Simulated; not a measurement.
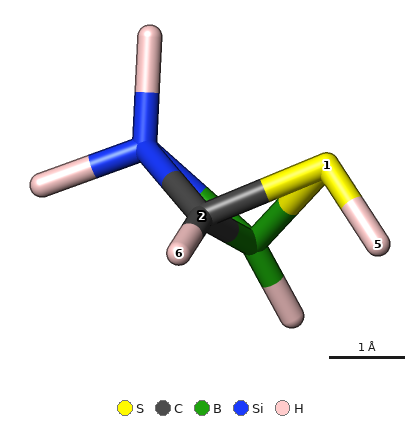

Fig. 1: The input geometry (stick view, seen at a tilt; atoms are numbered from 1 in the order of the input).

CH₅BSSi: molecular dynamics (part 1 of 2)

CH₅BSSi, computed with RKS PBE/def2-SVP.

The geometry comes from this level: PBE0-D4/def2-TZVP. Figures and captions count atoms from 1; the log counts them from 0 in places.

### The input
```yaml
crystal:
  periodic: [false, false, false]
  atoms:
    - {symbol: S, position_ang: [-0.744102, 0.419598, -1.434633]}
    - {symbol: C, position_ang: [-0.256478, 0.670709, 0.282169]}
    - {symbol: B, position_ang: [0.880330, -0.146161, -0.453793]}
    - {symbol: Si, position_ang: [-0.166188, -1.106390, 0.871088]}
    - {symbol: H, position_ang: [-0.154467, 1.502515, -1.991354]}
    - {symbol: H, position_ang: [-0.406235, 1.656434, 0.704912]}
    - {symbol: H, position_ang: [1.942543, 0.104762, -0.924005]}
    - {symbol: H, position_ang: [-1.354732, -1.976807, 0.669443]}
    - {symbol: H, position_ang: [0.347930, -1.170758, 2.259073]}
basis:
  gaussian: {orbitals: def2-SVP}
hamiltonian: {xc: {name: PBE}}
md: {timestep: 1 fs, n_steps: 20, ensemble: nve, temperature: 300, initial_velocities: maxwell_boltzmann, seed: 965}
```

Hardware: 2 threads of Arm Neoverse V2, 23 GiB of memory available, shared host.

Launched with:
```bash
dft run in.yaml --threads 2 --pin off --events-out ev --progress --plain --max-ram 4352MiB
```

### What the program printed
```
Functional definition: PBE
  name "PBE"
  cite "Perdew, Burke & Ernzerhof, Phys. Rev. Lett. 77, 3865 (1996) doi:10.1103/PhysRevLett.77.3865"
  parent pbe
  parameter kappa = 0.804
  parameter beta = 0.06672455060314922
  exchange = pbe_x(kappa = kappa, mu = beta*pi^2/3)
  correlation = pbe_c(beta = beta)
1003 factors; their error is unknown
mean field evaluation 1: about -20476.2056 eV, gradient 6.3e1 eV
mean field evaluation 2: about -20406.1896 eV, gradient 1.4e2 eV
mean field evaluation 4: about -20487.0331 eV, gradient 9.2e0 eV
mean field evaluation 8: about -20487.3421 eV, gradient 3.0e-1 eV
mean field evaluation 16: about -20487.2770 eV, gradient 1.3e-4 eV
mean field -20487.27697945 eV, -752.8935422197 hartree, gradient 4.8e-5 eV, S^2 0.000000; 0 other end points of the search recorded, 0 dependent functions left out
the calculation of the forces begins
reference -20487.27701287 eV, -752.8935434477 hartree; 23, 23 occupied and 66, 66 virtual orbitals, 1003 factors
md step     0: t =     0.00 fs  T =   300.0 K  F+E_penalty+E_count = -20487.27697945 eV  E_kin = 0.271446 eV  conserved = -20487.00553345 eV  (26 SCF iters)
these checks for a lower state are left out or cut short: starts, cluster_reference, orbital_swaps, neighbouring_geometries, increment
1003 factors; their error is unknown
mean field -20487.27469827 eV, -752.8934583878 hartree, gradient 1.0e-5 eV, S^2 0.000000; 0 other end points of the search recorded, 0 dependent functions left out
[... from here on the field's lines of each further geometry are left out, up to the last ...]
md step     1: t =     1.00 fs  T =   297.8 K  F+E_penalty+E_count = -20487.27469827 eV  E_kin = 0.269491 eV  conserved = -20487.00520715 eV  (29 SCF iters)
md step     2: t =     2.00 fs  T =   261.4 K  F+E_penalty+E_count = -20487.23999184 eV  E_kin = 0.236565 eV  conserved = -20487.00342706 eV  (30 SCF iters)
md step     3: t =     3.00 fs  T =   217.8 K  F+E_penalty+E_count = -20487.19877945 eV  E_kin = 0.197069 eV  conserved = -20487.00171007 eV  (30 SCF iters)
md step     4: t =     4.00 fs  T =   194.3 K  F+E_penalty+E_count = -20487.17695065 eV  E_kin = 0.175801 eV  conserved = -20487.00115001 eV  (30 SCF iters)
md step     5: t =     5.00 fs  T =   200.7 K  F+E_penalty+E_count = -20487.18342577 eV  E_kin = 0.181623 eV  conserved = -20487.00180317 eV  (30 SCF iters)
md step     6: t =     6.00 fs  T =   226.6 K  F+E_penalty+E_count = -20487.20814781 eV  E_kin = 0.205014 eV  conserved = -20487.00313386 eV  (30 SCF iters)
md step     7: t =     7.00 fs  T =   248.8 K  F+E_penalty+E_count = -20487.22972029 eV  E_kin = 0.225105 eV  conserved = -20487.00461529 eV  (30 SCF iters)
md step     8: t =     8.00 fs  T =   242.4 K  F+E_penalty+E_count = -20487.22482875 eV  E_kin = 0.219351 eV  conserved = -20487.00547735 eV  (30 SCF iters)
md step     9: t =     9.00 fs  T =   195.6 K  F+E_penalty+E_count = -20487.18159287 eV  E_kin = 0.177026 eV  conserved = -20487.00456702 eV  (30 SCF iters)
md step    10: t =    10.00 fs  T =   126.4 K  F+E_penalty+E_count = -20487.11617623 eV  E_kin = 0.114403 eV  conserved = -20487.00177314 eV  (30 SCF iters)
md step    11: t =    11.00 fs  T =    79.2 K  F+E_penalty+E_count = -20487.07128043 eV  E_kin = 0.071648 eV  conserved = -20486.99963244 eV  (31 SCF iters)
md step    12: t =    12.00 fs  T =    85.5 K  F+E_penalty+E_count = -20487.07814445 eV  E_kin = 0.077401 eV  conserved = -20487.00074385 eV  (31 SCF iters)
md step    13: t =    13.00 fs  T =   129.3 K  F+E_penalty+E_count = -20487.12067506 eV  E_kin = 0.116966 eV  conserved = -20487.00370943 eV  (31 SCF iters)
md step    14: t =    14.00 fs  T =   164.7 K  F+E_penalty+E_count = -20487.15449850 eV  E_kin = 0.149057 eV  conserved = -20487.00544197 eV  (30 SCF iters)
md step    15: t =    15.00 fs  T =   161.9 K  F+E_penalty+E_count = -20487.15157252 eV  E_kin = 0.146522 eV  conserved = -20487.00505064 eV  (30 SCF iters)
md step    16: t =    16.00 fs  T =   124.8 K  F+E_penalty+E_count = -20487.11632640 eV  E_kin = 0.112957 eV  conserved = -20487.00336930 eV  (30 SCF iters)
md step    17: t =    17.00 fs  T =    80.8 K  F+E_penalty+E_count = -20487.07455205 eV  E_kin = 0.073082 eV  conserved = -20487.00146977 eV  (29 SCF iters)
md step    18: t =    18.00 fs  T =    61.2 K  F+E_penalty+E_count = -20487.05582456 eV  E_kin = 0.055405 eV  conserved = -20487.00041979 eV  (30 SCF iters)
md step    19: t =    19.00 fs  T =    83.0 K  F+E_penalty+E_count = -20487.07612276 eV  E_kin = 0.075120 eV  conserved = -20487.00100275 eV  (31 SCF iters)
the calculation of the forces begins
reference -20487.12649461 eV, -752.8880120038 hartree; 23, 23 occupied and 66, 66 virtual orbitals, 1003 factors
1003 factors; their error is unknown
mean field evaluation 192: about -20487.1265 eV, gradient 9.7e-4 eV
mean field -20487.12646126 eV, -752.8880107784 hartree, gradient 1.4e-5 eV, S^2 0.000000; 1 other end points of the search recorded, 0 dependent functions left out
the calculation of the forces begins
reference -20487.12649461 eV, -752.8880120038 hartree; 23, 23 occupied and 66, 66 virtual orbitals, 1003 factors
md step    20: t =    20.00 fs  T =   136.6 K  F+E_penalty+E_count = -20487.12646126 eV  E_kin = 0.123561 eV  conserved = -20487.00290003 eV  (29 SCF iters)
```

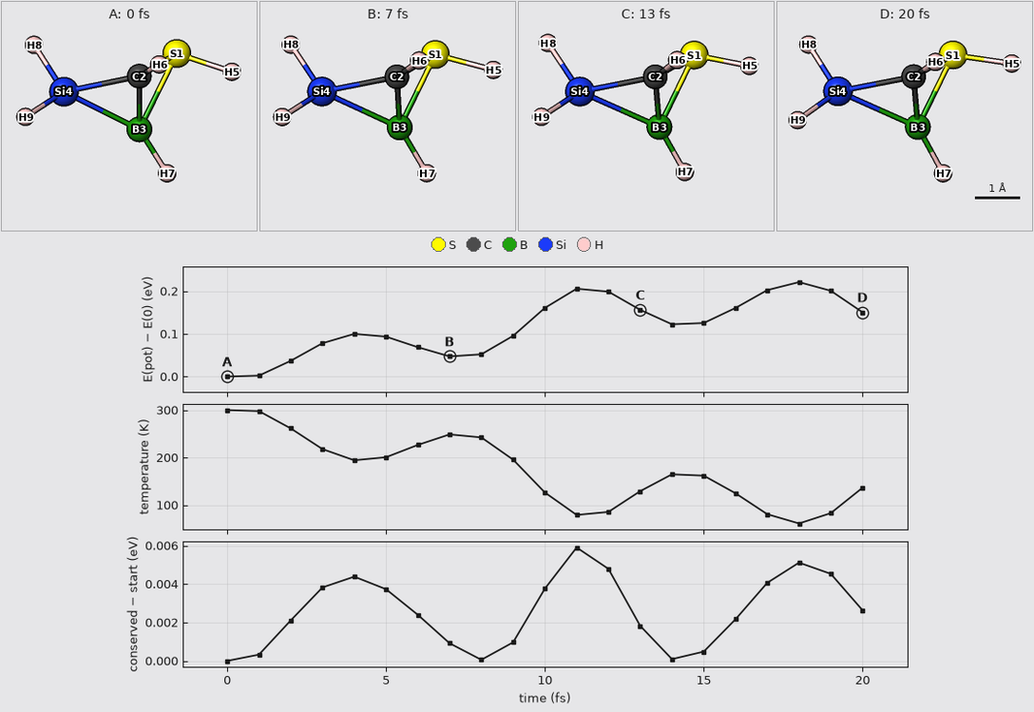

Fig. 2: Frames of the molecular dynamics (ball-and-stick, seen at a tilt) above the curves, on which the letters mark them. The trajectory kept here has 21 frames over 20 fs. The temperature starts at 300 K, ranges from 61 to 300 K and averages 112 K over the second half. The potential energy ends 0.151 eV above its first value. The conserved quantity stays within 0.0059 eV. After an unweighted best fit of the last frame on the first, the root-mean-square displacement is 0.10 Å, and H5 has moved furthest (0.16 Å).

```
Total energy: -20487.12649461 eV, -752.8880120038 hartree
Atom 0 at    -0.720036     0.404557    -1.469568 Å, force    -0.463971     1.248104     0.028987 eV/Å
Atom 1 at    -0.237828     0.712781     0.377471 Å, force     0.125651    -1.013751    -1.023343 eV/Å
Atom 2 at     0.829645    -0.103986    -0.522395 Å, force     0.496269    -0.083432     0.794211 eV/Å
Atom 3 at    -0.176557    -1.128568     0.893427 Å, force     1.223035     1.060546     0.213532 eV/Å
Atom 4 at    -0.328101     1.690786    -1.958634 Å, force    -0.178969    -0.902552     0.328015 eV/Å
Atom 5 at    -0.444860     1.723444     0.753534 Å, force     0.012462     0.202203     0.003483 eV/Å
Atom 6 at     1.930241     0.039782    -1.026979 Å, force    -0.154639     0.032605     0.232806 eV/Å
Atom 7 at    -1.360636    -1.946760     0.742552 Å, force    -0.939244    -0.581206    -0.093967 eV/Å
Atom 8 at     0.423179    -1.248421     2.296448 Å, force    -0.120594     0.037484    -0.483724 eV/Å
Dipole moment:    -0.206441     0.351790    -0.202313 e Å
```

### Trajectory as extended XYZ (Å, eV, eV/Å), 21 frames, from step=0 to step=20
```
9
Properties=species:S:1:pos:R:3:forces:R:3 step=0 time_fs=0.0 energy=-20487.27698 temperature=300.0
S    -0.7441    0.4196   -1.4346   -0.5215  -0.4017  -0.3983
C    -0.2565    0.6707    0.2822    0.0933  -0.0582   0.1312
B     0.8803   -0.1462   -0.4538   -0.0669  -0.1008   0.0192
Si   -0.1662   -1.1064    0.8711    0.0814  -0.4241   0.1434
H    -0.1545    1.5025   -1.9914    0.2304   0.4753  -0.2737
H    -0.4062    1.6564    0.7049   -0.1055   0.6084   0.2855
H     1.9425    0.1048   -0.9240    0.4570   0.0903  -0.1866
H    -1.3547   -1.9768    0.6694   -0.2762  -0.1867  -0.0368
H     0.3479   -1.1708    2.2591    0.1080  -0.0026   0.3162
9
Properties=species:S:1:pos:R:3:forces:R:3 step=1 time_fs=1.0 energy=-20487.27470 temperature=297.8
S    -0.7417    0.4173   -1.4354   -0.2020   0.2606  -0.6197
C    -0.2539    0.6730    0.2906    0.0047  -0.1080  -0.0310
B     0.8725   -0.1433   -0.4612    0.2496  -0.0783  -0.0121
Si   -0.1678   -1.1075    0.8716    0.6025  -0.0856   0.3861
H    -0.1482    1.5364   -1.9994   -0.1155  -0.1515   0.0343
H    -0.4194    1.6608    0.7019   -0.0849   0.6163   0.3063
H     1.9454    0.1017   -0.9390    0.2102   0.0353  -0.0636
H    -1.3298   -1.9665    0.6724   -0.7163  -0.4912  -0.1050
H     0.3491   -1.1720    2.2714    0.0517   0.0023   0.1047
9
Properties=species:S:1:pos:R:3:forces:R:3 step=2 time_fs=2.0 energy=-20487.23999 temperature=261.4
S    -0.7393    0.4151   -1.4363    0.0327   0.7987  -0.7764
C    -0.2514    0.6753    0.2989   -0.1191   0.0655  -0.0891
B     0.8649   -0.1405   -0.4687    0.5930  -0.0514  -0.0549
Si   -0.1692   -1.1086    0.8722    1.0243   0.1918   0.6128
H    -0.1431    1.5689   -2.0071   -0.3807  -0.6540   0.2727
H    -0.4334    1.6710    0.7018   -0.0237   0.3938   0.2292
H     1.9503    0.0990   -0.9546   -0.0630  -0.0230   0.0715
H    -1.3118   -1.9609    0.6744   -1.0558  -0.7274  -0.1551
H     0.3507   -1.1732    2.2847   -0.0077   0.0060  -0.1107
9
Properties=species:S:1:pos:R:3:forces:R:3 step=3 time_fs=3.0 energy=-20487.19878 temperature=217.8
S    -0.7370    0.4131   -1.4374    0.1589   1.1605  -0.8532
C    -0.2489    0.6776    0.3072   -0.2595   0.3577  -0.0883
B     0.8578   -0.1377   -0.4762    0.8882  -0.0321  -0.0739
Si   -0.1703   -1.1096    0.8731    1.2281   0.3294   0.7682
H    -0.1416    1.5951   -2.0123   -0.5443  -0.9820   0.4233
H    -0.4476    1.6850    0.7040    0.0676   0.0416   0.1000
H     1.9546    0.0961   -0.9696   -0.2945  -0.0696   0.1877
H    -1.3038   -1.9622    0.6749   -1.1858  -0.8121  -0.1687
H     0.3523   -1.1744    2.2970   -0.0586   0.0067  -0.2950
9
Properties=species:S:1:pos:R:3:forces:R:3 step=4 time_fs=4.0 energy=-20487.17695 temperature=194.3
S    -0.7346    0.4115   -1.4389    0.1807   1.3472  -0.8576
C    -0.2467    0.6801    0.3154   -0.3842   0.6255  -0.0873
B     0.8515   -0.1350   -0.4838    1.0834  -0.0260  -0.0428
Si   -0.1709   -1.1106    0.8742    1.1628   0.2932   0.8188
H    -0.1454    1.6119   -2.0133   -0.6127  -1.1373   0.4920
H    -0.4611    1.6994    0.7070    0.1639  -0.3025  -0.0255
H     1.9560    0.0925   -0.9827   -0.4395  -0.0958   0.2644
H    -1.3072   -1.9713    0.6738   -1.0616  -0.7078  -0.1380
H     0.3533   -1.1755    2.3064   -0.0928   0.0035  -0.4242
9
Properties=species:S:1:pos:R:3:forces:R:3 step=5 time_fs=5.0 energy=-20487.18343 temperature=200.7
S    -0.7321    0.4103   -1.4405    0.1072   1.3680  -0.7974
C    -0.2448    0.6832    0.3236   -0.4637   0.7604  -0.1282
B     0.8462   -0.1323   -0.4914    1.1515  -0.0343   0.0530
Si   -0.1711   -1.1114    0.8756    0.8764   0.1197   0.7594
H    -0.1550    1.6178   -2.0097   -0.5953  -1.1294   0.4864
H    -0.4731    1.7109    0.7099    0.2400  -0.5331  -0.1077
H     1.9533    0.0880   -0.9933   -0.4761  -0.0983   0.2916
H    -1.3208   -1.9872    0.6714   -0.7341  -0.4493  -0.0718
H     0.3534   -1.1765    2.3118   -0.1060  -0.0036  -0.4854
```

Cost: the run behind this (9 atoms in its input) needed 25 s on 2 threads of Arm Neoverse V2. The machine was shared, and the program was a development build.
